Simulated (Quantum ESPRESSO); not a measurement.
# Neighbours in LiScMo₃O₈, shell by shell

LiScMo₃O₈, trigonal, space group P3m1 (No. 156); a = 5.756 Å and c = 5.004 Å. The picture shows the structure after relaxing cell and atoms with PBE in Quantum ESPRESSO.

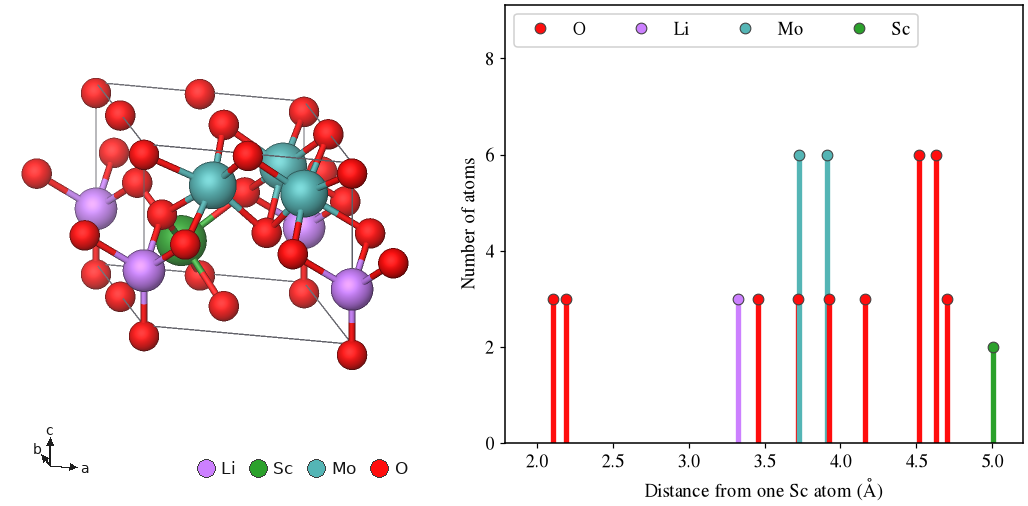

Counting outward from one Sc, the atoms come in shells: 3 O at 2.10 Å, 3 O at 2.19 Å, 3 Li at 3.33 Å and 3 O at 3.46 Å. These are the distances at which a pair distribution function of the crystal peaks. The nearest other Sc atoms lie 5.00 Å away, 2.38 times as far as the first shell.

```
distance (Å)  element  atoms
       2.104        O      3
       2.194        O      3
       3.326       Li      3
       3.458        O      3
       3.720        O      3
       3.730       Mo      6
       3.910       Mo      6
       3.928        O      3
       4.160        O      3
       4.520        O      6
       4.632        O      6
       4.705        O      3
       5.004       Sc      2
```

Measured cost: 16 min on 4 MPI ranks of Arm Neoverse V2, shared host (Quantum ESPRESSO's pw.x, cell relaxation, PBE, LiScMo3O8, 13 atoms, k-mesh 6×6×6, cutoff 612.3 eV).

[This study's Quantum ESPRESSO runs used version 7.5.]
